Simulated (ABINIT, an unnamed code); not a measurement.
# SiC (Moissanite): G0W0 with ABINIT, start to end, part 3 of 3

Wanted: ground state, empty states, screening and self-energy for SiC (Moissanite).

ABINIT 10.8.3.22 (patched build); LDA and many-body steps on it, plane waves. Known limits of the many-body steps: not at the basis limit; coarse k mesh.

So far. Step 4 (Empty states on the mesh, 3×3×2 mesh, 143 bands): On this mesh the gap is 2.222 eV. Step 5 (Screening, 3×3×2 mesh, 131 bands, screening to 217.7 eV): Local fields lower ε∞ by 9 %. On a Γ-centred mesh this coarse the value itself is usually too large, while a short band sum pulls it down.

## Step 6: Self-energy, 3×3×2 mesh, 131 bands, screening to 217.7 eV

The self-energy is evaluated for the states that the input lists, and the levels follow from it, in one-shot runs by the linearised quasiparticle equation.

This step: G0W0 on LDA, plane waves, norm-conserving pseudopotentials.

File run.abi:

```
acell 3*1.0 Angstrom
rprim 
  3.075999999976 0.000000000005 0.000000000000
  -1.537999999993 2.663894142018 0.000000000000
  0.000000000000 0.000000000000 5.048000000000
ntypat 2
znucl 14 6
natom 4
typat 1 1 2 2
xred 
  0.333333333333 0.666666666667 0.000000000000
  0.666666666667 0.333333333333 0.500000000000
  0.333333333333 0.666666666667 0.385000000000
  0.666666666667 0.333333333333 0.885000000000
pp_dirpath "pseudos"
pseudos "Si.upf, C.upf"
ecut 37
ngkpt 3 3 2
nshiftk 1
shiftk 0 0 0
kptopt 1
chksymbreak 0
istwfk *1
occopt 1
irdwfk 1
optdriver 4
nband 131
gwcalctyp 0
ecutsigx 37
symsigma 1
nkptgw 3
kptgw 
  0.0000000000 0.0000000000 0.0000000000
  0.3333333333 0.3333333333 0.0000000000
  0.3333333333 0.0000000000 0.0000000000
bdgw 
  6 10
  7 10
  7 10
ecuteps 8
irdscr 1
ppmodel 1
indata_prefix "in"
outdata_prefix "out"
tmpdata_prefix "tmp"
```

The run is started by

```console
$ abinit run.abi > log
```

Numbers of over 12 decimals in the logs are rounded to 6 here.

The log of the run:

```text
.Version 10.8.3.22 of ABINIT. v10.8.2 released Aug 2026.

 Symmetries : space group P6_3 m c (#186); Bravais hP (primitive hexag.)
[... echo of the input left out ...]
== DATASET  1 ==================================================================
-   mpi_nproc: 1, omp_nthreads: -1 (-1 if OMP is not activated)

--- !DatasetInfo
iteration_state: {dtset: 1, }
dimensions: {natom: 4, nkpt: 6, mband: 131, nsppol: 1, nspinor: 1, nspden: 1, mpw: 3018, }
cutoff_energies: {ecut:  37.0, pawecutdg:  -1.0, }
electrons: {nelect:   1.60000000E+01, charge:   0.00000000E+00, occopt:   1.00000000E+00, tsmear:   1.00000000E-02, }

 SIGMA: Calculation of the GW corrections

 Based on a program developped by R.W. Godby, V. Olevano, G. Onida, and L. Reining.
 Incorporated in ABINIT by V. Olevano, G.-M. Rignanese, and M. Torrent.
.Using double precision arithmetic ; gwpc =  8

[... cell and pseudopotentials left out ...]
--------------------------------------------------------------------------------

 ==== K-mesh for the wavefunctions ====
 Number of points in the irreducible wedge :     6
[... list of points left out ...]
 Together with 12 symmetry operations and time-reversal symmetry
 yields    18 points in the full Brillouin Zone.

 ==== Q-mesh for screening function ====
 Number of points in the irreducible wedge :     6
[... list of points left out ...]
 Together with 12 symmetry operations and time-reversal symmetry
 yields    18 points in the full Brillouin Zone.

 vcoul_init : cutoff-mode = AUXILIARY_FUNCTION
 q-points for optical limit:   1
     1)      0.000010    0.000020    0.000030
 setmesh: FFT mesh size selected  =    27x   27x   54
          total number of points  =        39366

 Number of electrons calculated from density =   16.0000; Expected =   16.0000
 average of density, n =  0.057319
 r_s =    1.6089
 omega_plasma =   23.0944 [eV]

 === KS Band Gaps ===
  >>>> For spin  1
   Minimum direct gap =   4.3111 [eV], located at k-point      :   0.3333  0.0000  0.0000
   Fundamental gap    =   2.2220 [eV], Top of valence bands at :   0.0000  0.0000  0.0000
                                       Bottom of conduction at :   0.3333  0.3333  0.0000
 SIGMA fundamental parameters:
 PLASMON POLE MODEL  1
 number of plane-waves for SigmaX                 2997
 number of plane-waves for SigmaC and W            313
 number of plane-waves for wavefunctions          2997
 number of bands                                   131
 number of independent spin polarizations            1
 number of spinorial components                      1
 number of k-points in IBZ                           6
 number of q-points in IBZ                           6
 number of symmetry operations                      12
 number of k-points in BZ                           18
 number of q-points in BZ                           18
 number of frequencies for dSigma/dE                 9
 frequency step for dSigma/dE [eV]                0.25
 number of omega for Sigma on real axis              0
 max omega for Sigma on real axis  [eV]           0.00
 zcut for avoiding poles [eV]                     0.10

 EPSILON^-1 parameters (SCR file):
 dimension of the eps^-1 matrix on file            313
 dimension of the eps^-1 matrix used               313
 number of plane-waves for wavefunctions          2997
 number of bands                                   131
 number of q-points in IBZ                           6
 number of frequencies                               2
 number of real frequencies                          1
 number of imag frequencies                          1

 matrix elements of self-energy operator (all in [eV])

 Perturbative Calculation

--- !SelfEnergy_ee
iteration_state: {dtset: 1, }
kpoint     : [   0.000,    0.000,    0.000, ]
spin       : 1
KS_gap     :    4.582
QP_gap     :    5.411
Delta_QP_KS:    0.829
data: !SigmaeeData |
     Band     E0 <VxcDFT>   SigX SigC(E0)      Z dSigC/dE  Sig(E)    E-E0       E
        6   7.133 -14.990 -17.767   2.309   0.793  -0.261 -15.361  -0.372   6.761
        7   7.133 -14.990 -17.767   2.309   0.793  -0.261 -15.361  -0.372   6.761
        8   7.406 -14.790 -16.951   1.836   0.796  -0.257 -15.049  -0.259   7.147
        9  11.988 -12.231  -6.614  -4.908   0.806  -0.241 -11.660   0.570  12.559
       10  13.440 -12.726  -6.990  -5.133   0.797  -0.254 -12.245   0.481  13.921

--- !SelfEnergy_ee
iteration_state: {dtset: 1, }
kpoint     : [   0.333,    0.333,    0.000, ]
spin       : 1
KS_gap     :    6.273
QP_gap     :    7.338
Delta_QP_KS:    1.065
data: !SigmaeeData |
     Band     E0 <VxcDFT>   SigX SigC(E0)      Z dSigC/dE  Sig(E)    E-E0       E
        7   3.355 -12.968 -16.502   2.791   0.786  -0.272 -13.552  -0.585   2.770
        8   3.355 -12.968 -16.502   2.791   0.786  -0.272 -13.552  -0.585   2.770
        9   9.628 -10.035  -5.275  -4.180   0.827  -0.210  -9.555   0.480  10.108
       10  15.267 -12.414  -6.320  -5.112   0.800  -0.251 -11.629   0.785  16.052

--- !SelfEnergy_ee
iteration_state: {dtset: 1, }
kpoint     : [   0.333,    0.000,    0.000, ]
spin       : 1
KS_gap     :    4.311
QP_gap     :    5.328
Delta_QP_KS:    1.017
data: !SigmaeeData |
     Band     E0 <VxcDFT>   SigX SigC(E0)      Z dSigC/dE  Sig(E)    E-E0       E
        7   5.627 -13.630 -16.244   2.083   0.796  -0.257 -14.052  -0.422   5.205
        8   6.203 -14.579 -17.688   2.494   0.791  -0.264 -15.066  -0.487   5.716
        9  10.514 -10.835  -5.676  -4.512   0.819  -0.221 -10.305   0.530  11.044
       10  12.172 -11.492  -6.132  -4.605   0.811  -0.233 -10.880   0.612  12.784

== END DATASET(S) ==============================================================
================================================================================

 -outvars: echo values of variables after computation  --------
           etotal      0.0000000000E+00
            nband         131
             nkpt           6
          spgroup         186
 [... the other variables as echoed above ...]

 Calculation completed.
```

This step gave:

```yaml
g0w0_gap_on_the_points_computed: 2.961 eV
starting_gap_on_the_mesh: 2.222 eV
k_of_the_valence_top: 0, 0, 0
k_of_the_conduction_bottom: 0.3333, 0.3333, 0
z_at_the_valence_top: 0.796
z_at_the_conduction_bottom: 0.827
least_direct_g0w0_gap_on_the_computed_points: 5.328 eV
```

The gap on the mesh goes from 2.22 eV to 2.96 eV, a correction of +0.74 eV.

Limits: finite bands, cutoff and mesh; coarse k mesh. v1 is the top filled band, c1 the lowest empty one. Levels before and after the correction, in eV, zero at the valence-band top of each column:

```tsv
	conduction bottom	valence top
Kohn-Sham	2.22	0.00
G0W0	2.96	0.00
```

```tsv
	level	energy (eV)
Kohn-Sham	Γ v3-v2	-0.273
Kohn-Sham	Γ v1	0.000
Kohn-Sham	Γ c1	4.582
Kohn-Sham	Γ c2	6.034
Kohn-Sham	(0.333 0.333 0) v2-v1	-4.051
Kohn-Sham	(0.333 0.333 0) c1	2.222
Kohn-Sham	(0.333 0.333 0) c2	7.861
G0W0	Γ v3-v2	-0.386
G0W0	Γ v1	0.000
G0W0	Γ c1	5.412
G0W0	Γ c2	6.774
G0W0	(0.333 0.333 0) v2-v1	-4.377
G0W0	(0.333 0.333 0) c1	2.961
G0W0	(0.333 0.333 0) c2	8.905
```

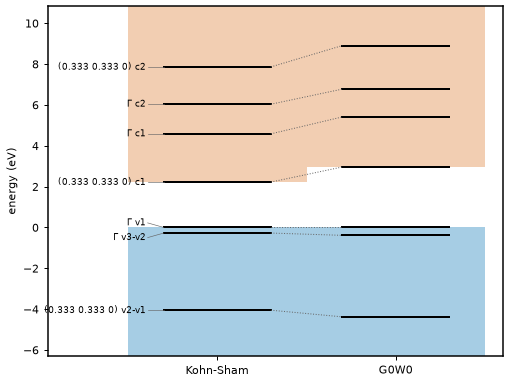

Levels before and after the correction. Shaded: valence and conduction bands.

## Step 8: What came out

```
LDA gap              : 2.22 eV, indirect
G0W0 gap on the mesh : 2.96 eV
GW settings          : 3×3×2 mesh, 131 bands, screening to 217.7 eV, Godby-Needs plasmon pole
known limits         : not at the basis limit; coarse k mesh
```

What this shows: G0W0 moves the gap on the mesh from 2.22 eV to 2.96 eV (+0.74 eV), with Z of 0.80 and 0.83 at the edges. Local fields lower the RPA ε∞ on this mesh from 9.64 to 8.80; a Γ-centred mesh this coarse tends to raise both, most where the direct gap is narrow, while a short band sum lowers them. Only 3 of the mesh's irreducible points were corrected, so a valley elsewhere could overtake. Against experiment, by G0W0@LDA: the gap of 2.96 eV lies −0.37 eV from the measured 3.33 eV (kind not stated, quoted 2020). The calculation has static nuclei and no excitons; a measured gap holds zero-point and thermal motion, which mostly lowers it. Bands and cutoff are finite, so the gap is not at the basis limit. The miss can reach some tenths of an eV and take either sign; the mesh is an error of its own. In the G0W0 run levels were corrected at 3 k points alone, so a gap called «on the mesh» is the least over those, and an edge elsewhere would be missed. The 3×3×2 mesh is coarse for this cell, which bears on the long-range parts of exchange and screening.

[Paths, hosts, dates, memory and timing lines, banners, echoed tables and standing remarks are left out of the program output.]

[Logs are printed without paths, hosts, clocks, repeated set-up lines and the standing remarks that a program may print on its own settings, such as how far it seeks lower states.]

[Runs of the session that timed out or met a known fault of the program may be left out.]

[Hosts, paths, dates, database ids (printed as entryN), source tags and the programs' standing remarks are cut or masked in the printed files.]

[G0W0 gaps are taken among the corrected bands and points alone; a level outside them can change the order at an edge.]

[Where the unnamed code stands beside ABINIT at settings called matched, ABINIT's density can come from a denser mesh and the files from another edition; pairs whose starting gaps differed by over 0.03 eV were left out, so agreement reads better than it is.]
